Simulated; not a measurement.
# C2H8AlN: trial inputs and their diagnosis

4 inputs were typed for C2H8AlN. Each is run as it stands; the log then has to tell whether the result can be used.

Program: an electronic-structure code, Gaussian basis. Level of theory: the settings change from run to run. These are calculated values, not measurements.

## 1. The molecule

An earlier PBE0-D4 in a triple-zeta def2 set relaxation fixed the geometry.

12 atoms, charge 0, spin multiplicity 1.

Atoms are counted from 1 here; the program's logs count them from 0.

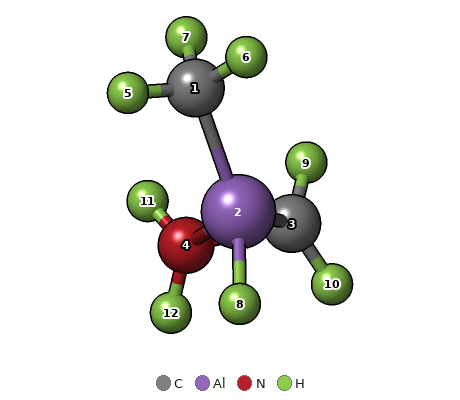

The structure; carbon grey, aluminium purple, nitrogen red, hydrogen green; atoms are numbered from 1 in the order of the file.

## 2. Input 1

in.yaml

```yaml
crystal:
  periodic: [false, false, false]
  atoms:
    - {symbol: C, position_ang: [-1.202653, 1.242433, -0.524313]}
    - {symbol: Al, position_ang: [-0.562672, -0.067990, 0.535167]}
    - {symbol: C, position_ang: [1.213859, -0.288484, 0.704173]}
    - {symbol: N, position_ang: [0.698479, -1.117886, -0.304931]}
    - {symbol: H, position_ang: [-1.981679, 0.929464, -1.079882]}
    - {symbol: H, position_ang: [-1.531118, 2.022399, 0.022270]}
    - {symbol: H, position_ang: [-0.501963, 1.600068, -1.152833]}
    - {symbol: H, position_ang: [-1.420047, -0.919724, 1.363781]}
    - {symbol: H, position_ang: [1.875572, 0.354165, 0.316168]}
    - {symbol: H, position_ang: [1.647020, -0.834909, 1.421189]}
    - {symbol: H, position_ang: [1.048937, -0.945732, -1.148482]}
    - {symbol: H, position_ang: [0.787105, -2.024587, -0.120934]}
basis:
  gaussian: {orbitals: aug-cc-pVTZ}
hamiltonian: {xc: {name: SPW92}}
accuracy: high
output: {forces: true}
```

The run is started by

```bash
dft run in.yaml --threads 2 --pin off --events-out ev --progress --plain --max-ram 4352MiB
```

The log of the run:

```text
Functional definition: SPW92
  name "SPW92"
  cite "Dirac, Proc. Camb. Phil. Soc. 26, 376 (1930) doi:10.1017/S0305004100016108"
  cite "Slater, Phys. Rev. 81, 385 (1951) doi:10.1103/PhysRev.81.385"
  cite "Perdew & Wang, Phys. Rev. B 45, 13244 (1992) doi:10.1103/PhysRevB.45.13244"
  exchange = slater_x
  correlation = pw_c
Error: with its integrals the run needs 5.22 GiB of memory, and 4.25 GiB are given
refused for memory
```

Run time: 0.25 s. Hardware: 2 threads of Intel Xeon Platinum 8223CL at 3.00GHz, shared host.

**Diagnosis.** The program refused the input before any cycle. It says: «with its integrals the run needs 5.22 GiB of memory, and 4.25 GiB are given» The run needs more memory than it was given. It asks for 5.22 GiB, and 4.25 GiB are there. Remedy: raise the memory limit. Its coordinates are also moved off the relaxed structure.

## 3. Input 2

in.yaml

```yaml
crystal:
  periodic: [false, false, false]
  atoms:
    - {symbol: C, position_ang: [-1.307231, 1.350471, -0.569905]}
    - {symbol: Al, position_ang: [-0.611600, -0.073902, 0.581703]}
    - {symbol: C, position_ang: [1.319412, -0.313570, 0.765406]}
    - {symbol: N, position_ang: [0.759216, -1.215094, -0.331447]}
    - {symbol: H, position_ang: [-2.153999, 1.010286, -1.173785]}
    - {symbol: H, position_ang: [-1.664259, 2.198260, 0.024207]}
    - {symbol: H, position_ang: [-0.545612, 1.739204, -1.253080]}
    - {symbol: H, position_ang: [-1.543530, -0.999700, 1.482371]}
    - {symbol: H, position_ang: [2.038665, 0.384962, 0.343661]}
    - {symbol: H, position_ang: [1.790239, -0.907510, 1.544771]}
    - {symbol: H, position_ang: [1.140149, -1.027969, -1.248350]}
    - {symbol: H, position_ang: [0.855549, -2.200638, -0.131450]}
basis:
  gaussian: {orbitals: cc-pVTZ-DK}
total_charge: 1
magnetization: {spin_polarized: true, initial_magnetization: 1}
hamiltonian: {xc: {name: PBE0}, dispersion: d2}
output: {forces: true}
```

Same command.

The log of the run:

```text
Error: YAML parse error: error: line 20 column 45: hamiltonian.dispersion: `d2` is not `none`, `rvv10`, `d3bj`, `d3bjatm`, `d4` or a map `{method: …, s8: …, a1: …, a2_bohr: …}` (numbers without units, a2 in bohr) or `{method: …, functional: …}`
  --> <input>:20:45
   |
18 | total_charge: 1
19 | magnetization: {spin_polarized: true, initial_magnetization: 1}
20 | hamiltonian: {xc: {name: PBE0}, dispersion: d2}
   |                                             ^ hamiltonian.dispersion: `d2` is not `none`, `rvv10`, `d3bj`, `d3bjatm`, `d4` or a map `{method: …, s8: …, a1: …, a2_bohr: …}` (numbers without units, a2 in bohr) or `{method: …, functional: …}`
21 | output: {forces: true}
   |
```

Wall time 0.05 s (2 threads of Intel Xeon Platinum 8223CL at 3.00GHz, shared host).

**Diagnosis.** The program refused the input. d2 isn't among the dispersion terms that the program offers. It also asks for charge 1 and multiplicity 2, another species or state than the molecule above. Fix: name d3bj, d3bjatm, d4 or rvv10, or leave the key out, and set charge and spin to those of the species named.

## 4. Input 3

in.yaml

```yaml
crystal:
  periodic: [false, false, false]
  atoms:
    - {symbol: C, position_ang: [-1.307231, 1.350471, -0.569905]}
    - {symbol: Al, position_ang: [1.369412, -0.263570, 0.765406]}
    - {symbol: C, position_ang: [1.319412, -0.313570, 0.765406]}
    - {symbol: N, position_ang: [0.759216, -1.215094, -0.331447]}
    - {symbol: H, position_ang: [-2.153999, 1.010286, -1.173785]}
    - {symbol: H, position_ang: [-1.664259, 2.198260, 0.024207]}
    - {symbol: H, position_ang: [-0.545612, 1.739204, -1.253080]}
    - {symbol: H, position_ang: [-1.543530, -0.999700, 1.482371]}
    - {symbol: H, position_ang: [2.038665, 0.384962, 0.343661]}
    - {symbol: H, position_ang: [1.790239, -0.907510, 1.544771]}
    - {symbol: H, position_ang: [1.140149, -1.027969, -1.248350]}
    - {symbol: H, position_ang: [0.855549, -2.200638, -0.131450]}
basis:
  gaussian: {orbitals: aug-cc-pVDZ, final_grid: {core_spheres: 20, valence_spheres: 16, degree: 47}}
total_charge: 1
magnetization: {spin_polarized: true, initial_magnetization: 1}
hamiltonian: {xc: {name: SVWN5}}
output: {forces: true}
```

Launched as before.

The log of the run (excerpt; [...] marks lines left out):

```text
Functional definition: SVWN5
  name "SVWN5"
  cite "Dirac, Proc. Camb. Phil. Soc. 26, 376 (1930) doi:10.1017/S0305004100016108"
  cite "Slater, Phys. Rev. 81, 385 (1951) doi:10.1103/PhysRev.81.385"
  cite "Vosko, Wilk & Nusair, Can. J. Phys. 58, 1200 (1980) doi:10.1139/p80-159"
[...]
1546 factors; their error is unknown
[...]
a density is far from that of the atoms, so the factors are made again for it
1791 factors; integrals over basis functions are off by at most 6.1e-4 eV
[...]
mean field 315.76458466 eV, 11.6041344533 hartree, gradient 1.5e-5 eV, S^2 1.526345; 0 other end points of the search recorded, 0 dependent functions left out
[...]
reference 315.76446326 eV, 11.6041299920 hartree; 20, 19 occupied and 148, 149 virtual orbitals, 1791 factors
Total energy: 315.76446326 eV, 11.6041299920 hartree
[...]
Atom 2 at     1.319412    -0.313570     0.765406 Å, force -142747.476291 -142712.101475    72.417326 eV/Å
Atom 3 at     0.759216    -1.215094    -0.331447 Å, force    -4.106027    -6.322743   -11.183985 eV/Å
Atom 4 at    -2.153999     1.010286    -1.173785 Å, force    -0.166964    -0.886653     0.139210 eV/Å
Atom 5 at    -1.664259     2.198260     0.024207 Å, force     0.303942    -0.077706     1.110623 eV/Å
Atom 6 at    -0.545612     1.739204    -1.253080 Å, force     1.394117    -0.431845     0.349737 eV/Å
Atom 7 at    -1.543530    -0.999700     1.482371 Å, force     0.387093    -0.002952    -0.159845 eV/Å
Atom 8 at     2.038665     0.384962     0.343661 Å, force    -1.529533    -6.704016     0.537415 eV/Å
Atom 9 at     1.790239    -0.907510     1.544771 Å, force    -0.582963     4.444284    -6.429269 eV/Å
Atom 10 at     1.140149    -1.027969    -1.248350 Å, force     0.926426     1.351680    -0.672320 eV/Å
Atom 11 at     0.855549    -2.200638    -0.131450 Å, force     1.647881    -0.657488     0.648840 eV/Å
Dipole moment:     0.573048    -0.182890     0.219968 e Å
```

Wall time 19 s (2 threads of Intel Xeon Platinum 8223CL at 3.00GHz, shared host); peak memory 0.6 GiB.

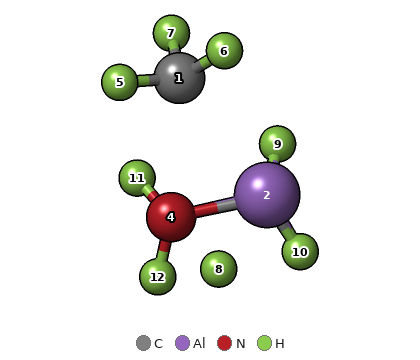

The geometry of this input.

**Diagnosis.** The run converged, but a converged run isn't a right one. One atom was put on top of another. The shortest distance is 0.07 Å (Al2–C3), against 1.01 Å in the relaxed molecule. It also asks for charge 1 and multiplicity 2, another species or state than the molecule above. Its energy is no property of the relaxed molecule. Cure: restore the atom's position, and set charge and spin to those of the species named.

## 5. Input 4

in.yaml

```yaml
crystal:
  periodic: [false, false, false]
  atoms:
    - {symbol: C, position_ang: [-1.307231, 1.350471, -0.569905]}
    - {symbol: Al, position_ang: [-0.611600, -0.073902, 0.581703]}
    - {symbol: C, position_ang: [1.319412, -0.313570, 0.765406]}
    - {symbol: N, position_ang: [0.759216, -1.215094, -0.331447]}
    - {symbol: H, position_ang: [-2.153999, 1.010286, -1.173785]}
    - {symbol: H, position_ang: [-1.664259, 2.198260, 0.024207]}
    - {symbol: H, position_ang: [-0.545612, 1.739204, -1.253080]}
    - {symbol: H, position_ang: [-1.543530, -0.999700, 1.482371]}
    - {symbol: H, position_ang: [2.038665, 0.384962, 0.343661]}
    - {symbol: H, position_ang: [1.790239, -0.907510, 1.544771]}
    - {symbol: H, position_ang: [1.140149, -1.027969, -1.248350]}
    - {symbol: H, position_ang: [0.855549, -2.200638, -0.131450]}
basis:
  gaussian: {orbitals: def2-mTZVP}
magnetization: {spin_polarized: true, initial_magnetization: 1}
hamiltonian: {xc: {name: SPW92}}
scf: {lower_state_search: light}
```

Same command.

The log of the run:

```text
Error: a molecule whose nuclei and cores have a total charge of 40 cannot have a net charge of 0 together with 1 unpaired electrons
```

Run time: 0.05 s. Hardware: 2 threads of Intel Xeon Platinum 8223CL at 3.00GHz, shared host.

**Diagnosis.** The program refused the input. The number of unpaired electrons doesn't fit the electron count. To mend it, make charge and initial_magnetization agree: an even electron count takes an even number of unpaired electrons.

## 6. Summary

```
input              level      ended                                                            cause    time
    1  SPW92/aug-cc-pVTZ    refused                      the run needs more memory than it was given  0.25 s
    2    PBE0/cc-pVTZ-DK    refused      d2 isn't among the dispersion terms that the program offers  0.05 s
    3  SVWN5/aug-cc-pVDZ  converged                               one atom was put on top of another    19 s
    4   SPW92/def2-mTZVP    refused  the number of unpaired electrons doesn't fit the electron count  0.05 s
```

In words: 3 refused, 1 converged. A refusal costs next to no computing time. The dangerous case is the input that converges on a wrong geometry, charge, spin, basis or grid: often only a look at the input shows it.
